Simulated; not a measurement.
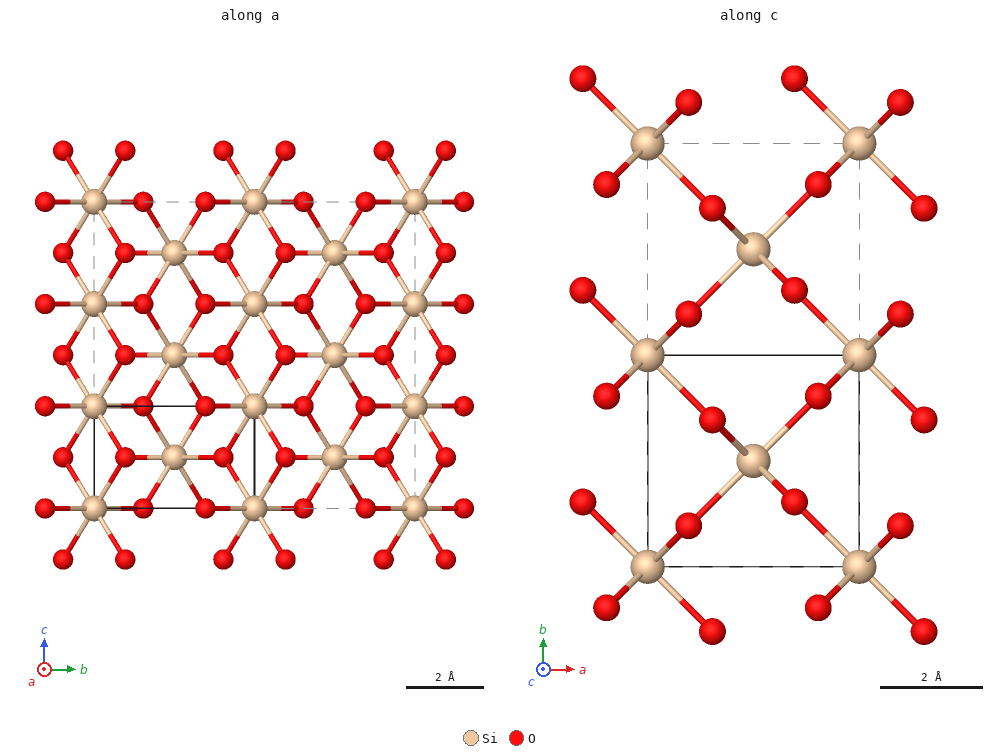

Ball-and-stick drawing of the structure, looking along the a axis and along the c axis. The solid frame is a single conventional unit cell within a 1×2×3 block. Some neighbours outside the box are added.

SiO2, space group P4_2/mnm (No. 136), a = 4.19 Å, b = 4.19 Å, c = 2.67 Å, α = 90.00°, β = 90.00°, γ = 90.00°.

All computed values are from DFT r2SCAN, scalar-relativistic, plane waves, PAW. Settings: a 500 eV plane-wave basis, k-points about 0.26 Å⁻¹ apart, Gaussian smearing of 0.02 eV, no spin polarisation.

Predict the gap.

An insulator at this level, with a gap of 6.51 eV.

State the hydrostatic pressure.

The computed pressure is 0.0 GPa, close to zero.

The model was built from a structure listed in the Materials Project, with elements exchanged, so it need not be a known form of the compound. Earlier steps of the study, as a rule a relaxation of our own, may have changed the cell and positions, so they can lie some per cent off the listed ones. It was run through an electronic-structure code as a DFT input.

The run behind this (12 atoms in its input, 2 SCF iterations) took 10 s (wall time) on 2 threads of Intel Xeon Platinum 8488C (Sapphire Rapids), with a peak memory of 0.77 GiB. The host was shared with other jobs. The program was a development build.
